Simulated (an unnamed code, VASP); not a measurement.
# Cross-check of HgF2 between VASP and the unnamed code

One calculation is typed for both programs; each brings its own data sets and cutoff. How far apart do they land? The structure shown is the end of the VASP relaxation below.

Main program and level: unnamed code; plane waves, with VASP 6.6.1 beside it; single point at PBEsol and band structure at PBEsol.

## 1. The structure

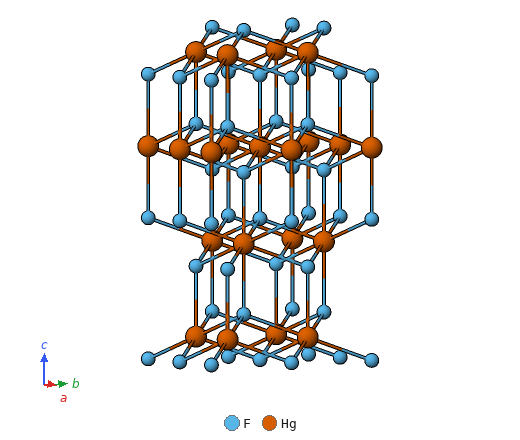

The cell as given, from the side, with the c axis up (fluorine blue, mercury orange). 2×2×1 cells are drawn. Bonds to atoms that aren't drawn are left out. Some periodic images of atoms are drawn too.

The cell holds 12 atoms: 8 F and 4 Hg. Its edges and angles: a = 3.917 Å, b = 3.917 Å, c = 26.195 Å, α = 90.0°, β = 90.0°, γ = 120.0°. It derives from HgF2. The (1 1 1) slab of HgF2, cut from the database cell (so at first; earlier steps may have moved the atoms). Vacuum lies along c.

## 2. VASP: relaxation, PBEsol

This run makes the geometry at which the two programs are then compared.

Lines of VASP's logs that name or quote its potential files are left out.

The input, INCAR:

```
SYSTEM = HgF2
PREC = Normal
ENCUT = 400
EDIFF = 1E-05
NELM = 120
ISMEAR = 0
SIGMA = 0.05
LREAL = .FALSE.
ALGO = Fast
GGA = PS
NBANDS = 64
LORBIT = 11
LWAVE = .FALSE.
LCHARG = .FALSE.
KPAR = 2
IBRION = 2
NSW = 40
ISIF = 2
EDIFFG = -0.03
POTIM = 0.4
MAXMIX = 40
IDIPOL = 3
LDIPOL = .TRUE.
DIPOL = 0.5 0.5 0.5
```

The input, POSCAR:

```
HgF2
1.0
    3.9173715678      0.0000000000      0.0000000000
   -1.9586857839      3.3925432938      0.0000000000
    0.0000000000      0.0000000000     26.1948217196
F Hg
8 4
Selective dynamics
Direct
    0.0000000000      0.0000000000      0.2863161300  F F F
    0.3333333300      0.6666666700      0.3473686600  F F F
    0.6666666700      0.3333333300      0.4084212000  F F F
    0.0000000000      0.0000000000      0.4694737300  F F F
    0.3333333300      0.6666666700      0.5305262700  T T T
    0.6666666700      0.3333333300      0.5915788000  T T T
    0.0000000000      0.0000000000      0.6526313400  T T T
    0.3333333300      0.6666666700      0.7136838700  T T T
    0.6666666700      0.3333333300      0.3168424000  F F F
    0.3333333300      0.6666666700      0.4389474700  F F F
    0.0000000000      0.0000000000      0.5610525300  T T T
    0.6666666700      0.3333333300      0.6831576000  T T T
```

The input, KPOINTS:

```
Automatic mesh
0
Gamma
6 6 1
0 0 0
```

Potentials, in the order of the species: F and Hg (PBE family, release 64).

Run with:

```console
$ mpirun -np 2 vasp_std
```

Numbers of over 12 decimals in the logs are rounded to 6 here.

Log:

```text
[banner, memory and clock lines left out]
running    2 mpi-ranks, on    1 nodes
 distrk:  each k-point on    1 cores,    2 groups
 distr:  one band on    1 cores,    1 groups

 POSCAR found type information on POSCAR F Hg
 POSCAR found :  2 types and      12 ions
|                                                                             |
|               ----> ADVICE to this user running VASP <----                  |
|                                                                             |
|     You enforced a specific xc type in the INCAR file but a different       |
|     [... a line on the potential file left out ...]
|     I HOPE YOU KNOW WHAT YOU ARE DOING!                                     |
|                                                                             |

 LDA part: xc-table for (Slater+PW92), standard interpolation
 POSCAR, INCAR and KPOINTS ok, starting setup
 FFT: planning ... GRIDC
 FFT: planning ... GRID_SOFT
 FFT: planning ... GRID
 WAVECAR not read
 entering main loop
       N       E                     dE             d eps       ncg     rms          rms(c)
DAV:   1     0.888177172531E+03    0.88818E+03   -0.46147E+04   920   0.119E+03
DAV:   2     0.402395540315E+02   -0.84794E+03   -0.82100E+03  1072   0.357E+02
DAV:   3    -0.391886429046E+02   -0.79428E+02   -0.78723E+02  1032   0.113E+02
DAV:   4    -0.403546082826E+02   -0.11660E+01   -0.11645E+01   992   0.146E+01
DAV:   5    -0.403697410587E+02   -0.15133E-01   -0.15132E-01   992   0.150E+00    0.201E+01
RMM:   6    -0.345697224015E+02    0.58000E+01   -0.21221E+01   896   0.169E+01    0.193E+01
RMM:   7    -0.344917676477E+02    0.77955E-01   -0.14087E+00   896   0.472E+00    0.112E+01
RMM:   8    -0.343097112223E+02    0.18206E+00   -0.41953E-01   896   0.312E+00    0.616E+00
RMM:   9    -0.342883382811E+02    0.21373E-01   -0.90958E-02   896   0.187E+00    0.112E+00
RMM:  10    -0.342851156713E+02    0.32226E-02   -0.31229E-02   896   0.585E-01    0.884E-01
RMM:  11    -0.342860650555E+02   -0.94938E-03   -0.68890E-03   897   0.412E-01    0.677E-02
RMM:  12    -0.342864122771E+02   -0.34722E-03   -0.14902E-03   896   0.103E-01    0.160E-01
RMM:  13    -0.342864091740E+02    0.31031E-05   -0.45773E-04   856   0.998E-02    0.136E-02
RMM:  14    -0.342864274405E+02   -0.18267E-04   -0.78767E-05   701   0.317E-02    0.216E-02
RMM:  15    -0.342864396535E+02   -0.12213E-04   -0.22686E-05   601   0.172E-02    0.457E-03
RMM:  16    -0.342864463070E+02   -0.66534E-05   -0.38539E-06   492   0.609E-03
   1 F= -.34286446E+02 E0= -.34286446E+02  d E =-.342864E+02
[... from here on, the cycles between the ionic steps are left out ...]
   2 F= -.34287943E+02 E0= -.34287943E+02  d E =-.149663E-02
   3 F= -.34290047E+02 E0= -.34290047E+02  d E =-.360068E-02
   4 F= -.34290105E+02 E0= -.34290105E+02  d E =-.365842E-02
   5 F= -.34290820E+02 E0= -.34290820E+02  d E =-.715680E-03
   6 F= -.34291268E+02 E0= -.34291268E+02  d E =-.116298E-02
   7 F= -.34291864E+02 E0= -.34291864E+02  d E =-.595821E-03
   8 F= -.34293153E+02 E0= -.34293153E+02  d E =-.188525E-02
   9 F= -.34293046E+02 E0= -.34293046E+02  d E =-.177802E-02
  10 F= -.34293583E+02 E0= -.34293583E+02  d E =-.231576E-02
  11 F= -.34293946E+02 E0= -.34293946E+02  d E =-.362895E-03
  12 F= -.34294603E+02 E0= -.34294603E+02  d E =-.101925E-02
  13 F= -.34293961E+02 E0= -.34293961E+02  d E =-.377332E-03
 curvature:  37.75 expect dE= 0.122E-01 dE for cont linesearch  0.174E-02
 ZBRENT: bracketing found
 ZBRENT: interpolating
 opt :   2.6178  next Energy=   -34.294762 (dE=-0.118E-02)
 bond charge predicted
       N       E                     dE             d eps       ncg     rms          rms(c)
DAV:   1    -0.342896369889E+02    0.43195E-02   -0.53865E+00   912   0.991E+00    0.291E-01
RMM:   2    -0.342945228743E+02   -0.48859E-02   -0.53754E-02   891   0.100E+00    0.679E-02
RMM:   3    -0.342946003923E+02   -0.77518E-04   -0.31854E-03   886   0.271E-01    0.166E-02
RMM:   4    -0.342946466305E+02   -0.46238E-04   -0.45006E-04   868   0.903E-02    0.112E-02
RMM:   5    -0.342946545839E+02   -0.79534E-05   -0.71921E-05   749   0.338E-02
  14 F= -.34294655E+02 E0= -.34294655E+02  d E =-.107113E-02
 curvature:  -3.46 expect dE=-0.253E-03 dE for cont linesearch -0.202E-04
 trial: gam=-0.11070 g(F)=  0.734E-04 g(S)=  0.000E+00 ort = 0.201E-03 (trialstep = 0.859E+00)
 search vector abs. value=  0.114E-03
 reached required accuracy - stopping structural energy minimisation
```

Hardware: 2 MPI ranks of AMD EPYC 9R45 (Zen 5), shared host.

From OUTCAR (step 2):

```text
ion  position               nearest neighbor table
   1  0.000  0.000  0.286-   9 2.40   9 2.40   9 2.40
   2  0.333  0.667  0.347-   9 2.40   9 2.40   9 2.40  10 2.40
   3  0.667  0.333  0.408-   9 2.40  10 2.40  10 2.40  10 2.40
   4  0.000  0.000  0.469-  10 2.40  10 2.40  10 2.40  11 2.40
   5  0.333  0.667  0.531-  11 2.40  11 2.40  11 2.40  10 2.40
   6  0.667  0.333  0.592-  12 2.40  11 2.40  11 2.40  11 2.40
   7  0.000  0.000  0.653-  12 2.40  12 2.40  12 2.40  11 2.40
   8  0.333  0.667  0.714-  12 2.40  12 2.40  12 2.40
   9  0.667  0.333  0.317-   2 2.40   2 2.40   3 2.40   2 2.40   1 2.40   1 2.40   1 2.40
  10  0.333  0.667  0.439-   4 2.40   4 2.40   4 2.40   5 2.40   3 2.40   3 2.40   3 2.40   2 2.40

  LATTYP: Found a hexagonal cell.
 ALAT       =     3.9173715678
 C/A-ratio  =     6.6868361263

 Subroutine GETGRP returns: Found 12 space group operations
 (whereof  6 operations were pure point group operations)

The static configuration has the point symmetry C_3v.
 The point group associated with its full space group is D_3d.

 Found      7 irreducible k-points:

   k-points           NKPTS =      7   k-points in BZ     NKDIM =      7   number of bands    NBANDS=     64

   dimension x,y,z NGX =    20 NGY =   20 NGZ =  128
   dimension x,y,z NGXF=    40 NGYF=   40 NGZF=  256

   ENCUT  =  400.0 eV  29.40 Ry    5.42 a.u.   6.39  6.39 42.72*2*pi/ulx,y,z

   NELECT =     104.0000    total number of electrons

 k-points in reciprocal lattice and weights: Automatic mesh
   0.00000000  0.00000000  0.00000000       0.028
   0.16666667 -0.00000000  0.00000000       0.167
   0.33333333  0.00000000  0.00000000       0.167
   0.50000000 -0.00000000  0.00000000       0.083
   0.16666667  0.16666667  0.00000000       0.167
   0.33333333  0.16666667  0.00000000       0.333
   0.33333333  0.33333333  0.00000000       0.056

 dipolmoment           0.000000      0.000000     -0.005317 electrons x Angstroem

 average (electrostatic) potential at core
       1 -81.3180       2 -81.7321       3 -81.6441       4 -81.6216       5 -81.6475
       6 -81.6357       7 -81.6977       8 -81.3620       9 -44.4266      10 -44.2261
      11 -44.2634      12 -44.4524

 E-fermi :  -4.3421

 k-point     1 :       0.0000    0.0000    0.0000
  band No.  band energies     occupation
    ...
     48      -4.6735      2.00000
     49      -4.6314      2.00000
     50      -4.6310      2.00000
     51      -4.5924      2.00000
     52      -4.5920      2.00000
     53      -3.5733      0.00000
     54      -2.9224      0.00000
     55      -1.8807      0.00000
     56      -0.7547      0.00000
     57       2.5961      0.00000
    ...

 k-point     2 :       0.1667   -0.0000    0.0000
  band No.  band energies     occupation
    ...
     48      -4.7781      2.00000
     49      -4.7759      2.00000
     50      -4.7339      2.00000
     51      -4.6898      2.00000
     52      -4.6565      2.00000
     53      -2.6904      0.00000
     54      -2.2579      0.00000
     55      -1.4436      0.00000
     56      -0.4826      0.00000
     57       2.9274      0.00000
    ...

 k-point     3 :       0.3333    0.0000    0.0000
  band No.  band energies     occupation
    ...
     48      -4.8842      2.00000
     49      -4.8186      2.00000
     50      -4.7837      2.00000
     51      -4.7317      2.00000
     52      -4.7027      2.00000
     53      -1.1585      0.00000
     54      -0.9680      0.00000
     55      -0.4934      0.00000
     56       0.1102      0.00000
     57       3.6708      0.00000
    ...

  Total      -12.7301009    -12.7301009     -9.1846985      0.0000000      0.0000000      0.0000000
  in kB      -58.5877494    -58.5877494    -42.2707424      0.0000000      0.0000000      0.0000000
  external PRESSURE =     -53.1487471 kB  Pullay stress =       0.0000000 kB

  energy-cutoff  :      400.00
  volume of cell :      348.13
      direct lattice vectors                 reciprocal lattice vectors
     3.917371568  0.000000000  0.000000000     0.255273206  0.147382054  0.000000000
    -1.958685784  3.392543294  0.000000000     0.000000000  0.294764109  0.000000000
     0.000000000  0.000000000 26.194821720     0.000000000  0.000000000  0.038175484

 POSITION                                       TOTAL-FORCE (eV/Angst)
 -----------------------------------------------------------------------------------
      0.00000      0.00000      7.50000        -0.000000      0.000000      0.041427
     -0.00000      2.26170      9.09926         0.000000     -0.000000     -0.143101
      1.95869      1.13085     10.69852         0.000000      0.000000      0.078926
      0.00000      0.00000     12.29778        -0.000000      0.000000      0.060501
     -0.00000      2.26170     13.93053         0.000000     -0.000000     -0.025911
      1.95869      1.13085     15.53753        -0.000000      0.000000      0.005427
     -0.00000      0.00000     17.18455        -0.000000      0.000000     -0.022441
     -0.00000      2.26170     18.76093        -0.000000     -0.000000      0.016810
      1.95869      1.13085      8.29963        -0.000000      0.000000     -0.142153
     -0.00000      2.26170     11.49815         0.000000     -0.000000      0.113405
     -0.00000      0.00000     14.73568        -0.000000      0.000000     -0.003008
      1.95869      1.13085     17.97996         0.000000      0.000000      0.020117
 -----------------------------------------------------------------------------------
    total drift:                                0.000056     -0.000039     -0.043533

  FREE ENERGIE OF THE ION-ELECTRON SYSTEM (eV)
  ---------------------------------------------------
  free  energy   TOTEN  =       -34.2946545839 eV

  energy  without entropy=      -34.2946545839  energy(sigma->0) =      -34.29465458

 reached required accuracy - stopping structural energy minimisation

 vacuum level on the upper side and lower side of the slab         2.774         2.835

 total charge
# of ion       s       p       d       tot
------------------------------------------
    1        1.775   4.273   0.000   6.048
    2        1.778   4.293   0.000   6.071
    3        1.778   4.297   0.000   6.075
    4        1.778   4.293   0.000   6.071
    5        1.778   4.292   0.000   6.070
    6        1.778   4.294   0.000   6.071
    7        1.778   4.290   0.000   6.068
    8        1.776   4.275   0.000   6.050
    9        0.389   0.210   9.554  10.153
   10        0.378   0.225   9.575  10.177
   11        0.377   0.221   9.572  10.169
   12        0.390   0.209   9.551  10.150
--------------------------------------------------
tot         15.753  35.172  38.252  89.177

[... 3 further parts left out ...]
```

(Part 1 of 3 ends here.)

[Lines on the potential files, build, host, timing and source positions are cut from VASP's logs without a mark.]

[Logs are printed without paths, hosts, clocks, repeated set-up lines and the standing remarks that a program may print on its own settings, such as how far it seeks lower states.]

[Hosts, paths, dates, database ids (printed as entryN), source tags and the programs' standing remarks are cut or masked in the printed files.]
